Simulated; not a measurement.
**Si2H6 (singlet): correlated methods under varied settings at distance Si1–H5 along a hydrogen transfer = 1.859 Å**

What do other methods and options give for Si2H6 (singlet) at this geometry, and how long do they take?

Program: an electronic-structure code, Gaussian basis. Level of theory: the settings change from run to run. These are calculated values, not measurements.

7 further runs of the same task are left out: 1 for a known fault of the program, 5 that didn't finish, 1 set aside as unsound or not needed.

**1. The system**

The geometry derives from fragments relaxed apart (PBE0/def2-TZVP) and kept rigid, so it is no stationary point. A hydrogen atom is moved between rigid fragments.

8 atoms, charge 0, spin multiplicity 1.

Atoms are counted from 1 here; the program's logs count them from 0.

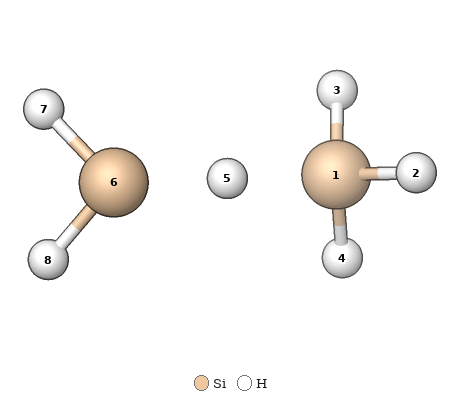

The geometry (silicon light orange, hydrogen white); atoms are numbered from 1 in the order of the file.

**2. CISD/6-31G***

The input, in.yaml:

```yaml
crystal:
  periodic: [false, false, false]
  atoms:
    - {symbol: Si, position_ang: [-1.863856, 0.028327, 0.000001]}
    - {symbol: H, position_ang: [-2.358728, 1.428035, 0.000001]}
    - {symbol: H, position_ang: [-2.358727, -0.671527, 1.212184]}
    - {symbol: H, position_ang: [-2.358728, -0.671527, -1.212182]}
    - {symbol: H, position_ang: [-0.004856, 0.028327, 0.000000]}
    - {symbol: Si, position_ang: [1.935144, 0.028327, -0.000001]}
    - {symbol: H, position_ang: [2.547325, -0.845957, 1.090012]}
    - {symbol: H, position_ang: [2.547324, -0.845957, -1.090013]}
basis:
  gaussian: {orbitals: "6-31G*"}
correlation: {active_space: {ras: {orbitals: [7, 0, 33], electrons: 14, max_holes: 2, max_particles: 2}, fixed_orbitals: true}}
scf: {lower_state_search: off}
```

Started as:

```sh
dft run in.yaml --threads 1 --pin off --events-out ev --progress --plain --max-ram 2393MiB
```

Log:

```text
Functional definition: HF
  name "HF"
  cite "Fock, Z. Phys. 61, 126 (1930) doi:10.1007/BF01340294"
  parent pbe
  exchange = exact_x
  correlation = 0
these checks for a lower state are left out or cut short: stability, starts, cluster_reference, orbital_swaps, neighbouring_geometries, increment
522 factors; integrals over basis functions are off by at most 7.7e-4 eV
mean field evaluation 1: about -15813.8022 eV, gradient 1.2e1 eV
mean field evaluation 2: about -15813.8340 eV, gradient 1.2e1 eV
mean field evaluation 4: about -15814.7529 eV, gradient 9.3e-1 eV
mean field evaluation 8: about -15814.7601 eV, gradient 1.1e-3 eV
mean field -15814.76012449 eV, -581.1817149457 hartree, gradient 2.5e-6 eV, S^2 0.000000; 0 other end points of the search recorded, 0 dependent functions left out
reference -15814.76012449 eV, -581.1817149457 hartree; 17, 17 occupied and 33, 33 virtual orbitals, 522 factors
state -15819.92349836 eV, -581.3714654353 hartree
Total energy: -15819.92349836 eV, -581.3714654353 hartree
Checks for a lower state left out: stability, starts, cluster_reference, orbital_swaps, neighbouring_geometries, increment
```

Wall time 1.3 s (1 thread of Arm Neoverse V1, shared host).

From the report: 38,868 determinants.

**3. HF/cc-pVDZ**

Edit in.yaml of step 2 so:

```diff
@@ -12,4 +12,6 @@
 basis:
-  gaussian: {orbitals: "6-31G*"}
-correlation: {active_space: {ras: {orbitals: [7, 0, 33], electrons: 14, max_holes: 2, max_particles: 2}, fixed_orbitals: true}}
-scf: {lower_state_search: off}
+  gaussian: {orbitals: cc-pVDZ}
+magnetization: {spin_polarized: false}
+hamiltonian: {xc: hf}
+accuracy: high
+output: {forces: true, orbitals: {seedname: orbitals}}
```

Same command.

Log:

```text
Functional definition: HF
  name "HF"
  cite "Fock, Z. Phys. 61, 126 (1930) doi:10.1007/BF01340294"
  parent pbe
  exchange = exact_x
  correlation = 0
1495 factors; integrals over basis functions are off by at most 3.9e-9 eV
mean field evaluation 1: about -15814.7850 eV, gradient 1.2e1 eV
mean field evaluation 2: about -15814.7952 eV, gradient 1.2e1 eV
mean field evaluation 4: about -15815.7914 eV, gradient 9.4e-1 eV
mean field evaluation 8: about -15815.7982 eV, gradient 2.3e-3 eV
mean field -15815.79823664 eV, -581.2198648634 hartree, gradient 1.4e-8 eV, S^2 0.000000; 0 other end points of the search recorded, 0 dependent functions left out
the calculation of the forces begins
reference -15815.79823664 eV, -581.2198648634 hartree; 17, 17 occupied and 49, 49 virtual orbitals, 1495 factors
Total energy: -15815.79823664 eV, -581.2198648634 hartree
Atom 0 at    -1.863856     0.028327     0.000001 Å, force     1.939107    -0.272372     0.000000 eV/Å
Atom 1 at    -2.358728     1.428035     0.000001 Å, force     0.300945     0.024530    -0.000000 eV/Å
Atom 2 at    -2.358727    -0.671527     1.212184 Å, force     0.173562    -0.000699     0.012155 eV/Å
Atom 3 at    -2.358728    -0.671527    -1.212182 Å, force     0.173562    -0.000699    -0.012155 eV/Å
Atom 4 at    -0.004856     0.028327     0.000000 Å, force    -3.085252    -0.128858    -0.000000 eV/Å
Atom 5 at     1.935144     0.028327    -0.000001 Å, force     1.466639     0.639963    -0.000000 eV/Å
Atom 6 at     2.547325    -0.845957     1.090012 Å, force    -0.484281    -0.130932     0.147253 eV/Å
Atom 7 at     2.547324    -0.845957    -1.090013 Å, force    -0.484281    -0.130932    -0.147253 eV/Å
Dipole moment:    -0.434186    -0.027731     0.000000 e Å
```

It took 2.5 s on 1 thread of Arm Neoverse V1, shared host.

**4. CCSD(T) on RHF/cc-pVDZ**

Edit in.yaml of step 3 so:

```diff
@@ -14,4 +14,4 @@
 magnetization: {spin_polarized: false}
-hamiltonian: {xc: hf}
-accuracy: high
-output: {forces: true, orbitals: {seedname: orbitals}}
+correlation: {method: ccsd_t, electrons: outside_noble_gas, diis_vectors: 2}
+scf: {lower_state_search: off}
+output: {forces: true}
```

Launched as before.

Log:

```text
Functional definition: HF
  name "HF"
  cite "Fock, Z. Phys. 61, 126 (1930) doi:10.1007/BF01340294"
  parent pbe
  exchange = exact_x
  correlation = 0
these checks for a lower state are left out or cut short: starts, cluster_reference, orbital_swaps, neighbouring_geometries, increment
626 factors; integrals over basis functions are off by at most 1.6e-3 eV
mean field evaluation 1: about -15814.7963 eV, gradient 1.2e1 eV
mean field evaluation 2: about -15814.7987 eV, gradient 1.2e1 eV
mean field evaluation 4: about -15815.7909 eV, gradient 9.4e-1 eV
mean field evaluation 8: about -15815.7982 eV, gradient 1.8e-3 eV
mean field -15815.79818213 eV, -581.2198628601 hartree, gradient 2.3e-6 eV, S^2 0.000000; 0 other end points of the search recorded, 0 dependent functions left out; unrestricted orbitals would lower it
10 core orbitals not correlated: weight in the atoms' cores, before any rotation towards them, 1.000 or more for the frozen orbitals, at most 0.000 for the correlated occupied ones
reference -15815.79818213 eV, -581.2198628601 hartree; 7, 7 occupied and 49, 49 virtual orbitals, 626 factors
second order -5.89676937 eV of doubles, -0.00000000 eV of singles
cycle   1  -7.00241920 eV  change    -1.1e0 eV  update   8.8e-2
cycle   2  -7.43380088 eV  change   -4.3e-1 eV  update   3.5e-2
cycle   3  -7.46876935 eV  change   -3.5e-2 eV  update   1.4e-2
cycle   4  -7.47341784 eV  change   -4.6e-3 eV  update   7.4e-3
cycle   5  -7.47378502 eV  change   -3.7e-4 eV  update   4.4e-3
cycle   6  -7.47049124 eV  change    3.3e-3 eV  update   2.3e-3
cycle   7  -7.46804313 eV  change    2.4e-3 eV  update   1.5e-3
cycle   8  -7.46760195 eV  change    4.4e-4 eV  update   7.6e-4
cycle   9  -7.46720527 eV  change    4.0e-4 eV  update   4.9e-4
cycle  10  -7.46710554 eV  change    1.0e-4 eV  update   2.7e-4
cycle  11  -7.46706141 eV  change    4.4e-5 eV  update   1.6e-4
cycle  12  -7.46702461 eV  change    3.7e-5 eV  update   1.1e-4
cycle  13  -7.46698926 eV  change    3.5e-5 eV  update   6.3e-5
cycle  14  -7.46696870 eV  change    2.1e-5 eV  update   4.7e-5
cycle  15  -7.46694927 eV  change    1.9e-5 eV  update   3.4e-5
cycle  16  -7.46694536 eV  change    3.9e-6 eV  update   2.2e-5
cycle  17  -7.46694725 eV  change   -1.9e-6 eV  update   1.3e-5
cycle  18  -7.46695050 eV  change   -3.3e-6 eV  update   7.6e-6
cycle  19  -7.46695303 eV  change   -2.5e-6 eV  update   4.5e-6
cycle  20  -7.46695572 eV  change   -2.7e-6 eV  update   3.1e-6
cycle  21  -7.46695740 eV  change   -1.7e-6 eV  update   2.0e-6
perturbative correction -0.19512121 eV, -0.0071705722 hartree
the calculation of the forces begins
Total energy: -15823.46026073 eV, -581.5014390553 hartree
Atom 0 at    -1.863856     0.028327     0.000001 Å, force     1.699249    -0.266870    -0.000000 eV/Å
Atom 1 at    -2.358728     1.428035     0.000001 Å, force     0.190374     0.151892     0.000000 eV/Å
Atom 2 at    -2.358727    -0.671527     1.212184 Å, force     0.071383    -0.062145     0.118296 eV/Å
Atom 3 at    -2.358728    -0.671527    -1.212182 Å, force     0.071383    -0.062145    -0.118296 eV/Å
Atom 4 at    -0.004856     0.028327     0.000000 Å, force    -2.010636    -0.033897     0.000000 eV/Å
Atom 5 at     1.935144     0.028327    -0.000001 Å, force     0.645288     0.618400     0.000000 eV/Å
Atom 6 at     2.547325    -0.845957     1.090012 Å, force    -0.333521    -0.172617     0.205577 eV/Å
Atom 7 at     2.547324    -0.845957    -1.090013 Å, force    -0.333521    -0.172617    -0.205577 eV/Å
Dipole moment:    -0.313165     0.006095    -0.000000 e Å
Checks for a lower state left out: starts, cluster_reference, orbital_swaps, neighbouring_geometries, increment
```

Wall time 4.7 s (1 thread of Arm Neoverse V1, shared host).

From the report: correlation -7.6621 eV; T1 0.018; largest double amplitude 0.13.

**5. CCSD(T) on UHF/def2-mTZVP**

Edit in.yaml of step 4 so:

```diff
@@ -12,6 +12,7 @@
 basis:
-  gaussian: {orbitals: cc-pVDZ}
-magnetization: {spin_polarized: false}
-correlation: {method: ccsd_t, electrons: outside_noble_gas, diis_vectors: 2}
-scf: {lower_state_search: off}
-output: {forces: true}
+  gaussian: {orbitals: def2-mTZVP, point_charges: [{charge: -0.50, position_ang: [5.914, -0.809, 0.041]}]}
+magnetization: {spin_polarized: true, initial_magnetization: 0}
+hamiltonian: {pseudopotentials: {relativity: scalar}}
+correlation: {method: ccsd_t, electrons: outside_noble_gas}
+accuracy: high
+scf: {lower_state_search: full}
```

Same command.

Log:

```text
Functional definition: HF
  name "HF"
  cite "Fock, Z. Phys. 61, 126 (1930) doi:10.1007/BF01340294"
  parent pbe
  exchange = exact_x
  correlation = 0
1222 factors; integrals over basis functions are off by at most 8.6e-9 eV
mean field evaluation 1: about -15844.2187 eV, gradient 8.6e0 eV
mean field evaluation 2: about -15844.2215 eV, gradient 8.6e0 eV
mean field evaluation 4: about -15845.2517 eV, gradient 5.4e-1 eV
mean field evaluation 8: about -15845.2591 eV, gradient 9.9e-3 eV
mean field evaluation 16: about -15845.2591 eV, gradient 5.2e-4 eV
mean field evaluation 32: about -15845.3864 eV, gradient 3.7e-8 eV
mean field evaluation 64: about -15844.2918 eV, gradient 5.2e0 eV
mean field evaluation 96: about -15844.2890 eV, gradient 2.7e0 eV
mean field evaluation 128: about -15843.5624 eV, gradient 6.1e0 eV
mean field evaluation 160: about -15843.2452 eV, gradient 7.3e0 eV
mean field evaluation 192: about -15843.7251 eV, gradient 8.0e-2 eV
mean field -15845.38638218 eV, -582.3072091565 hartree, gradient 2.2e-8 eV, S^2 0.493602; 7 other end points of the search recorded, 0 dependent functions left out
determinant -15845.38638218 eV, -582.3072091565 hartree, with singles and doubles -15850.95892658 eV, -582.5119963859 hartree
determinant -15843.72489804 eV, -582.2461507405 hartree, with singles and doubles -15849.44829637 eV, -582.4564817497 hartree
determinant -15845.25908502 eV, -582.3025310722 hartree, with singles and doubles -15851.02899674 eV, -582.5145714167 hartree
10 core orbitals not correlated: weight in the atoms' cores, before any rotation towards them, 1.000 or more for the frozen orbitals, at most 0.000 for the correlated occupied ones
reference -15845.38638218 eV, -582.3072091565 hartree; 7, 7 occupied and 45, 45 virtual orbitals, 1222 factors
second order -4.15373239 eV of doubles, -0.00000000 eV of singles
cycle   1  -5.54990130 eV  change   -1.8e-1 eV  update   2.8e-2
cycle   2  -5.57666469 eV  change   -2.7e-2 eV  update   1.0e-2
cycle   3  -5.58610161 eV  change   -9.4e-3 eV  update   6.3e-3
cycle   4  -5.59191092 eV  change   -5.8e-3 eV  update   4.8e-3
cycle   5  -5.59891843 eV  change   -7.0e-3 eV  update   3.5e-3
cycle   6  -5.60582457 eV  change   -6.9e-3 eV  update   2.0e-3
cycle   7  -5.60956420 eV  change   -3.7e-3 eV  update   8.9e-4
cycle   8  -5.61064438 eV  change   -1.1e-3 eV  update   3.9e-4
cycle   9  -5.61082637 eV  change   -1.8e-4 eV  update   1.8e-4
cycle  10  -5.61089203 eV  change   -6.6e-5 eV  update   9.7e-5
cycle  11  -5.61090163 eV  change   -9.6e-6 eV  update   5.5e-5
cycle  12  -5.61089847 eV  change    3.2e-6 eV  update   2.7e-5
cycle  13  -5.61088981 eV  change    8.7e-6 eV  update   1.1e-5
cycle  14  -5.61088146 eV  change    8.3e-6 eV  update   4.9e-6
cycle  15  -5.61088067 eV  change    7.9e-7 eV  update   2.3e-6
cycle  16  -5.61088067 eV  change    1.2e-9 eV  update   1.3e-6
cycle  17  -5.61088027 eV  change    4.0e-7 eV  update   7.9e-7
cycle  18  -5.61087917 eV  change    1.1e-6 eV  update   5.6e-7
cycle  19  -5.61087805 eV  change    1.1e-6 eV  update   3.3e-7
cycle  20  -5.61087745 eV  change    5.9e-7 eV  update   1.9e-7
cycle  21  -5.61087714 eV  change    3.2e-7 eV  update   1.1e-7
cycle  22  -5.61087708 eV  change    5.5e-8 eV  update   5.8e-8
cycle  23  -5.61087696 eV  change    1.2e-7 eV  update   1.1e-7
cycle  24  -5.61087671 eV  change    2.5e-7 eV  update   6.0e-8
cycle  25  -5.61087667 eV  change    4.4e-8 eV  update   2.3e-8
cycle  26  -5.61087665 eV  change    2.4e-8 eV  update   1.2e-8
cycle  27  -5.61087664 eV  change    4.0e-9 eV  update   5.2e-9
cycle  28  -5.61087664 eV  change   2.7e-10 eV  update   2.3e-9
cycle  29  -5.61087664 eV  change   5.5e-10 eV  update  8.4e-10
perturbative correction -0.18039163 eV, -0.0066292703 hartree
Total energy: -15851.17765045 eV, -582.5200343401 hartree
Relativity: scalar
```

Run time: 15 s. Hardware: 1 thread of Arm Neoverse V1, shared host; peak memory 0.31 GiB.

From the report: ⟨S²⟩ of the determinant 0.494 (pure singlet: 0.00); correlation -5.7913 eV; T1 0.066; largest double amplitude 0.13.

[end of part 1 of 2]
